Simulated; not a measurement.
## Geometry relaxation of Si

System: Si (P6₃/mmc, 8 atoms in the cell).
Method: DFT r2SCAN, scalar-relativistic, plane waves, PAW, no spin polarisation.

The structure derives from a Materials Project entry. It belongs to a series of runs on one base structure; here: 0 of 8 Si sites taken by Pb, cell and atoms relaxed. Figures and captions count atoms from 1; the log counts them from 0 in places.

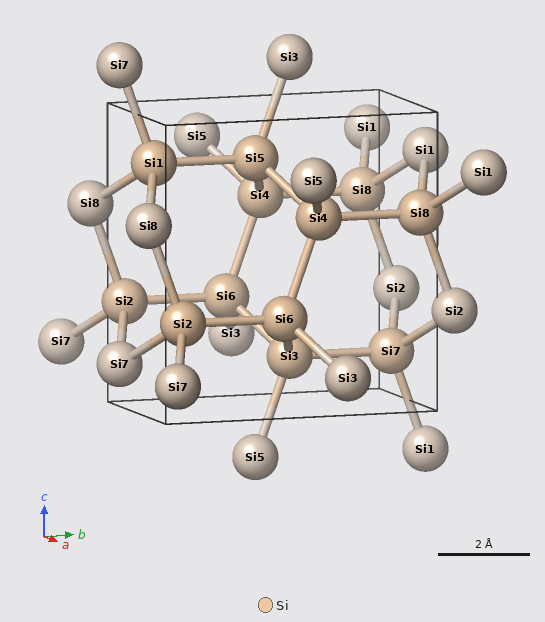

The starting structure (ball-and-stick view of the cell of the calculation, seen slightly off an axis; neighbours outside the cell are drawn fainter; atoms are numbered from 1 in the order of the input).

Input file:
```yaml
crystal:
  lattice:
    - [1.9159541788, 3.3185299827, 0.0]
    - [0.0, 0.0, 6.3418199365]
    - [5.7478625365, -3.3185299826, 0.0]
  atoms:
    - { symbol: Si, position: [0.5, 0.0630908785, 0.8333333333] }
    - { symbol: Si, position: [0.0, 0.0630908785, 0.3333333333] }
    - { symbol: Si, position: [0.5, 0.5630908785, 0.1666666667] }
    - { symbol: Si, position: [0.0, 0.5630908785, 0.6666666667] }
    - { symbol: Si, position: [0.5, 0.4369091215, 0.8333333333] }
    - { symbol: Si, position: [0.0, 0.4369091215, 0.3333333333] }
    - { symbol: Si, position: [0.5, 0.9369091215, 0.1666666667] }
    - { symbol: Si, position: [0.0, 0.9369091215, 0.6666666667] }
basis:
  ecutwfc: 500
kpoints:
  mp_grid: { grid: [8, 6, 6] }
hamiltonian:
  xc: r2scan
scf:
  occupations: { method: gaussian, width: 0.1 }
output:
  forces: true
  stress: true
  eigenvalues: true
  write_density: true
  write_potential: true
  elf: true
  volumetric_format: npy
relax:
  adjacent_minimum: "off"
  f_tol: 0.015
  max_steps: 60
  cell: { stress_tol: 0.15 }
```

Run on 1 thread of Arm Neoverse V2, 24 GiB of memory available, shared host.

Command:
```bash
dft run input.yaml --threads 1 --pin off --max-ram 2560MiB --backend cpu --events-out ev --progress --plain --runs-dir out
```

Output:
```
Engine: dft, aarch64-unknown-linux-gnu
Pseudopotentials: kind: paw
Pseudopotential: Si, paw, valence charge 4, recommended cutoff 500 eV (meta_gga), Si.paw
Functional definition: r2SCAN
  parameter k0 = 0.174
  parameter k1 = 0.065
  parameter a1 = 4.9479
  exchange = r2scan_x(k0 = k0, k1 = k1, a1 = a1)
  correlation = r2scan_c
Crystal: 8 atoms, lattice volume = 161.289 Å³
Basis set: ecut = 500 eV, 4071 PW (Γ), exchange–correlation on 120×192×200 points (64 copies of the dense FFT grid, shifted against one another)
Bands: 24, of which v1, the nominal top of the filled ones, is band 16 counted from 1 (15 counted from 0)
Symmetry: 16 space group operations
Space group: P63/mmc (ITA 194), of the structure as read, at distance tolerance 5.4e-5 Å
k-points: 80 of 288
Non-local potential: Si, projectors of the file, l = 0: 2, l = 1: 2, l = 2: 2
PAW form: soft (Blöchl's): semilocal exchange-correlation on the pseudo side does not see the compensation charge
PAW frozen core: Si, regenerated for the run's functional (the file was generated under x = pbe(κ = 0.804, μ = 0.2195149727645171), c = pbe(β = 0.06672455060314922))
PAW one-centre angular grid: Si, 302 points (default); XC on 160 Gauss nodes
Initial density: superposition of atomic densities (neutral atoms: chi_scale 0, normalization atom), corrected by the library's trained network
Initial wavefunctions: pseudopotential atomic-orbital guess
Functional: x = r2scan, c = r2scan; τ floored in thin density (d = 2e-4 eV/Å³)
SCF iter   1: F=—  HF=-5112.364409 eV  |F-HF|=—  |Δ(HF+E_count)|=         —  Δρ=3.56e-3  dr2=1.56e-2  dr2_τ=4.88e-2  ethr=1.77e-3  ⟨swp⟩=7.5  Hψ=11465  notcnv=0
preconditioner: auto → Resta (q_TF=auto, 2.084 Å⁻¹)  ε∞=4.9  [insulator: Δε(μ)=0.574 eV  Ē_g=8.354 eV  σ=0.100 eV  W_gap=1.00  n_scr=22 (ndim 8)  ℏωp=16.5 eV  f_vac=0.000  D(μ)=0.00/eV (n_scr^D=0)  ε∞_Penn≈4.9]
SCF iter   2: F=—  HF=-5112.428235 eV  |F-HF|=—  |Δ(HF+E_count)|=   6.38e-2  Δρ=2.39e-3  dr2=6.94e-3  dr2_τ=2.59e-5  ethr=4.87e-5  ⟨swp⟩=2.0  Hψ=4255  notcnv=0  defer=185
SCF iter   3: F=—  HF=-5112.427023 eV  |F-HF|=—  |Δ(HF+E_count)|=   1.21e-3  Δρ=4.16e-4  dr2=2.14e-4  dr2_τ=6.85e-6  ethr=2.17e-5  ⟨swp⟩=2.2  Hψ=2992  notcnv=0  defer=185
SCF iter   4: F=—  HF=-5112.427122 eV  |F-HF|=—  |Δ(HF+E_count)|=   9.84e-5  Δρ=6.10e-5  dr2=3.75e-6  dr2_τ=5.68e-8  ethr=6.70e-7  ⟨swp⟩=2.9  Hψ=3194  notcnv=0  defer=185
SCF iter   5: F=—  HF=-5112.427130 eV  |F-HF|=—  |Δ(HF+E_count)|=   8.80e-6  Δρ=1.14e-5  dr2=2.11e-7  dr2_τ=1.84e-9  ethr=1.17e-8  ⟨swp⟩=2.0  Hψ=2932  notcnv=0  defer=185
SCF iter   6: F=-5112.427131 eV  HF=-5112.427131 eV  |F-HF|=6.12e-9  |Δ(HF+E_count)|=   2.10e-7  Δρ=1.84e-6  dr2=5.98e-9  dr2_τ=9.44e-11  ethr=3.13e-10  ⟨swp⟩=13.2  Hψ=14144  notcnv=0
SCF 1 converged in 6 iterations: F = -5112.427131 eV  dr2 = 5.98e-9
  greatest PAW one-centre occupation: 0.643 electrons in one spin orbital (limit 2), on the Si atom at site 7 (counted from 0), in its partial waves of l = 0
relax step   1: F+E_penalty+E_count = -5112.42713057 eV  Δ(F+E_penalty+E_count) = +0.000e0 eV  max|allowed force component| = 3.303e-3 eV/Å  Δτ_max = 0.0000 Å  P = +0.011 GPa  Ω = 161.289 Å³  (6 SCF iters, dr2 threshold 1.00e-7 eV, accepted)
Initial density: handed on by an earlier stage of this run
Initial wavefunctions: pseudopotential atomic-orbital guess (no wavefunctions were taken with the density)
iter 1 solved again at ethr=4.16e-8 eV; its pass at ethr=3.10e-3 eV (dr2=1.33e-5 eV) is discarded
SCF iter   1: F=—  HF=-5112.427131 eV  |F-HF|=—  |Δ(HF+E_count)|=         —  Δρ=1.91e-6  dr2=6.13e-9  dr2_τ=9.90e-11  ethr=4.16e-8  ⟨swp⟩=3.7  Hψ=17394  notcnv=0
preconditioner: auto → Resta (q_TF=auto, 2.084 Å⁻¹)  ε∞=4.9  [insulator: Δε(μ)=0.608 eV  Ē_g=8.344 eV  σ=0.100 eV  W_gap=1.00  n_scr=22 (ndim 8)  ℏωp=16.5 eV  f_vac=0.000  D(μ)=0.00/eV (n_scr^D=0)  ε∞_Penn≈4.9]
SCF iter   2: F=—  HF=-5112.427131 eV  |F-HF|=—  |Δ(HF+E_count)|=   5.19e-7  Δρ=1.19e-6  dr2=2.64e-9  dr2_τ=1.46e-11  ethr=1.91e-11  ⟨swp⟩=2.6  Hψ=3324  notcnv=0
SCF iter   3: F=-5112.427131 eV  HF=-5112.427131 eV  |F-HF|=1.91e-11  |Δ(HF+E_count)|=   2.63e-9  Δρ=1.41e-7  dr2=3.63e-11  dr2_τ=2.01e-12  ethr=2.25e-12  ⟨swp⟩=7.2  Hψ=11825  notcnv=0
SCF 2 converged in 3 iterations: F = -5112.427131 eV  dr2 = 3.63e-11
relax step   2: F+E_penalty+E_count = -5112.42713057 eV  Δ(F+E_penalty+E_count) = -8.667e-10 eV  max|allowed force component| = 3.296e-3 eV/Å  Δτ_max = 0.0000 Å  P = +0.011 GPa  Ω = 161.289 Å³  stress off target by 3.12e-2 GPa  SCF on the basis re-selected at this cell (its energy is not comparable with the rows above)  (3 SCF iters)
```

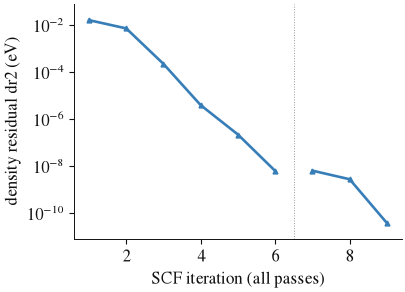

Convergence of the self-consistent field: density residual dr2 against the SCF iteration. The dotted lines part the SCF passes of the relaxation: geometry steps, rejected trials and re-solves on a re-selected basis. The passes take 6 and 3 iterations.

```
basis re-selected at this cell: Δ(F+E_penalty+E_count) = -8.667e-10 eV, ΔP = +0.000 GPa vs the last step (what re-selecting the basis moved, of the pressure what is left beyond the Pulay correction that the steps carried, after the strain that the cell walked since its last selection, with what the two solves' SCF thresholds leave and, on support functions, any second-order correction that the steps lacked; it is no measure of the basis error at this ecutwfc). This SCF's stress stands 3.12e-2 GPa from its target on what of the cell is left free (relax.cell.stress_tol is 1.50e-1 GPa) and its largest allowed force component is 3.30e-3 eV/Å (relax.f_tol is 1.50e-2 eV/Å): within both
SCF converged after 3 iterations
Free energy (F): -5112.427131 eV
Harris-Foulkes:  -5112.427131 eV  (|F-HF|=1.91e-11)
Internal energy: -5112.427130 eV  (E = F + TS)
E sigma→0 (E₀):  -5112.427131 eV
Entropy (-TS):   -0.000000 eV (-0.000 meV/atom)
Fermi energy:    6.653365 eV
--- Per-component energies (eV) ---
  E_band       = 25.838753
  E_kinetic    = 323.329326
  E_local      = -217.261210  (includes V_loc(G=0)·N_el)
  E_nonlocal   = 199.915972
  E_hartree    = 61.095158
  E_xc         = -412.042384
  E_vxc        = -397.956791  (∫ρ·V_xc dr)
  E_paw        = -4156.060018  (= ΣΔE_a)
  E_vpaw       = -19.952350  (= ΣTr[D̂ρ^β])
  E_aug_tail   = 0.000035  (compensation charges beyond the density's cutoff)
  E_vtau       = 15.573427  (kinetic-family band-sum trace: ∫τ·v_τ [+ j·A + Jᵃ·Aᵃ] dr)
  E_ewald      = -910.792545
  E_core_change = -0.611464  (= ΣΔE_core)
  E_smearing   = -0.000000  (= −TS)
  E_closure    = 0.000000  (closes the sum)
  Σ components = -5112.427131   (vs F -5112.427131, Δ=0.00e0)
--- Forces (eV/Å), atoms counted from 1 ---
  atom   1  Si    -0.00051515     0.00029742    -0.00329629
  atom   2  Si    -0.00051515     0.00029742    -0.00329629
  atom   3  Si     0.00051515    -0.00029742    -0.00329629
  atom   4  Si     0.00051515    -0.00029742    -0.00329629
  atom   5  Si    -0.00051515     0.00029742     0.00329629
  atom   6  Si    -0.00051515     0.00029742     0.00329629
  atom   7  Si     0.00051515    -0.00029742     0.00329629
  atom   8  Si     0.00051515    -0.00029742     0.00329629
  max |Σ_I F_I| component: 4.34e-17 eV/Å
--- Stress (GPa, compression-positive) ---
        0.002312       0.016702       0.000000
        0.016702       0.021598       0.000000
       -0.000000      -0.000000       0.010566
  P = ⅓ Tr σ = 0.0115 GPa (0.115 kbar)
--- Band table (eV; the first three rows and the last of 80) ---
  k-point 0: bands = ["-6.4187", "-4.1210", "-4.0277", "-2.4596", "-1.6139", "-1.1779", "0.1182", "1.4816", "3.1290", "3.2468", "4.7473", "4.7475", "4.8235", "5.9720", "6.3526", "6.3528", "6.9606", "7.7162", "8.5105", "8.5107", "8.8848", "8.9857", "9.5754", "9.6835"]
  k-point 1: bands = ["-6.3336", "-4.4935", "-3.9405", "-2.0225", "-2.0210", "-1.1326", "0.6786", "1.3283", "3.2021", "3.5542", "4.0577", "4.5692", "4.8942", "5.7258", "5.8464", "6.1909", "7.0467", "8.0868", "8.7466", "8.7777", "8.9714", "9.0676", "9.6348", "9.7208"]
  k-point 2: bands = ["-6.0804", "-5.1151", "-3.6806", "-2.6809", "-1.3203", "-1.0252", "1.2394", "1.7863", "2.8312", "3.4166", "4.1731", "4.2004", "4.4578", "5.1013", "5.4743", "5.8228", "7.2798", "7.9038", "9.2163", "9.3057", "9.3483", "9.7941", "9.8392", "9.9663"]
  k-point 79: bands = ["-3.3907", "-3.3907", "-3.3907", "-3.3907", "-1.2182", "-1.2182", "-1.2182", "-1.2182", "3.7651", "3.7651", "3.7651", "3.7651", "3.7967", "3.7967", "3.7967", "3.7967", "7.4894", "7.4894", "7.4894", "7.4894", "8.2371", "8.2371", "8.2371", "8.2371"]
--- Relaxed structure (1 steps of the walk, 1 accepted, 1 SCFs on fresh bases) ---
  F+E_penalty+E_count = -5112.42713057 eV   max|allowed force component| = 3.296e-3 eV/Å   (the final SCF, on the basis selected at the relaxed cell)
  cell:  # Å, volume = 161.2890 Å³
    - [1.9159541787851162, 3.318529982708593, 0.0]
    - [0.0, 0.0, 6.3418199365]
    - [5.7478625364851155, -3.3185299826257793, 0.0]
  atoms:
    - { symbol: Si, position: [0.4999999999999999, 0.0630908785, 0.8333333333] }
    - { symbol: Si, position: [0.0, 0.0630908785, 0.3333333333] }
    - { symbol: Si, position: [0.5, 0.5630908785, 0.1666666667] }
    - { symbol: Si, position: [-1.1102230246251565e-16, 0.5630908785, 0.6666666667] }
    - { symbol: Si, position: [0.4999999999999999, 0.43690912150000005, 0.8333333333] }
    - { symbol: Si, position: [0.0, 0.43690912150000005, 0.3333333333] }
    - { symbol: Si, position: [0.5, 0.9369091215000002, 0.1666666667] }
    - { symbol: Si, position: [-1.1102230246251565e-16, 0.9369091215000002, 0.6666666667] }
```

Trajectory as extended XYZ (Å, eV, eV/Å), 2 frames, from step=1 to step=2:
```
8
Lattice="1.9160 3.3185 0.0000 0.0000 0.0000 6.3418 5.7479 -3.3185 0.0000" Properties=species:S:1:pos:R:3:forces:R:3 step=1 energy=-5112.42713 pressure_GPa=0.01
Si    5.7479   -1.1062    0.4001   -0.0005   0.0003  -0.0033
Si    1.9160   -1.1062    0.4001   -0.0005   0.0003  -0.0033
Si    1.9160    1.1062    3.5710    0.0005  -0.0003  -0.0033
Si    3.8319   -2.2124    3.5710    0.0005  -0.0003  -0.0033
Si    5.7479   -1.1062    2.7708   -0.0005   0.0003   0.0033
Si    1.9160   -1.1062    2.7708   -0.0005   0.0003   0.0033
Si    1.9160    1.1062    5.9417    0.0005  -0.0003   0.0033
Si    3.8319   -2.2124    5.9417    0.0005  -0.0003   0.0033
8
Lattice="1.9160 3.3185 0.0000 0.0000 0.0000 6.3418 5.7479 -3.3185 0.0000" Properties=species:S:1:pos:R:3:forces:R:3 step=2 energy=-5112.42713 pressure_GPa=0.01
Si    5.7479   -1.1062    0.4001   -0.0005   0.0003  -0.0033
Si    1.9160   -1.1062    0.4001   -0.0005   0.0003  -0.0033
Si    1.9160    1.1062    3.5710    0.0005  -0.0003  -0.0033
Si    3.8319   -2.2124    3.5710    0.0005  -0.0003  -0.0033
Si    5.7479   -1.1062    2.7708   -0.0005   0.0003   0.0033
Si    1.9160   -1.1062    2.7708   -0.0005   0.0003   0.0033
Si    1.9160    1.1062    5.9417    0.0005  -0.0003   0.0033
Si    3.8319   -2.2124    5.9417    0.0005  -0.0003   0.0033
```

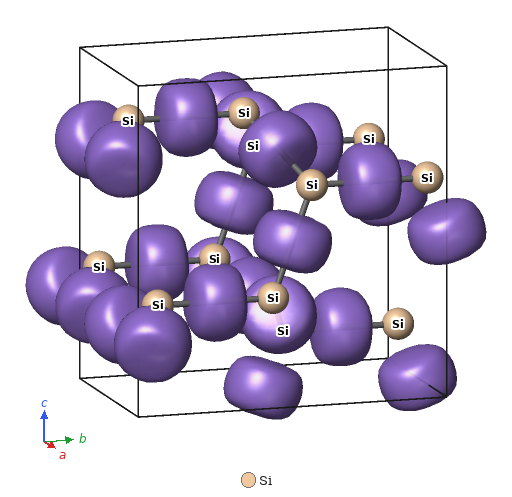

Isosurface of the electron localisation function at 0.75 (purple), seen slightly off an axis. Core shells and regions of very low density are left out. Sticks mark near contacts. The outline is the calculation cell. The ELF exceeds this value in 16 regions between bonded Si–Si atoms (shared pairs), counted in one cell of 8 atoms. Profiles from the grid: Si–Si (2.35 Å): the ELF peaks at about 0.95 between the atoms, which marks localised, shared-pair bonding. The fields are those of the smooth PAW valence density.

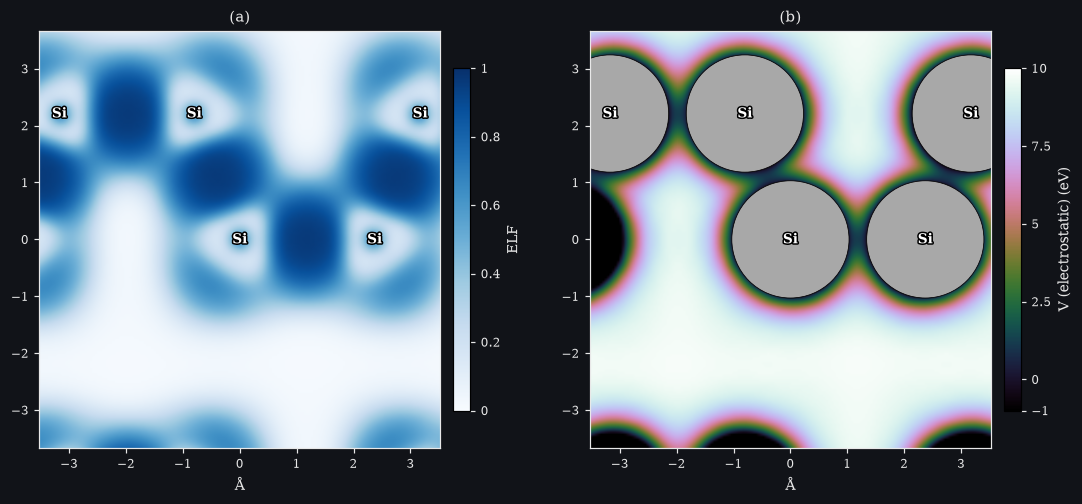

(a) electron localisation function; (b) electrostatic potential energy of an electron on the (100) plane of the calculation cell. Grey discs, where drawn, cover atomic cores. Outside the cores the potential energy rises away from the atoms and is highest about 2.5 Å from the nearest atoms; outside the discs it spans about 10 eV, and its zero is arbitrary.

Key numbers:

- outcome: converged
- space group (tolerance 0.01 Å): P6₃/mmc (194)
- electrons treated: 32
- free energy: −5112.4271 eV
- Fermi energy: 6.653 eV
- gap on the k-point mesh: 0.61 eV
- pressure: 0.01 GPa
- final volume: 161.29 Å³
- largest force (length of the vector) at the end: 0.003 eV/Å
- final cell: a = 3.832 Å, b = 6.342 Å, c = 6.637 Å, α = 90.00°, β = 90.00°, γ = 90.00°
- wall time: 82 s
- peak memory: 0.83 GiB
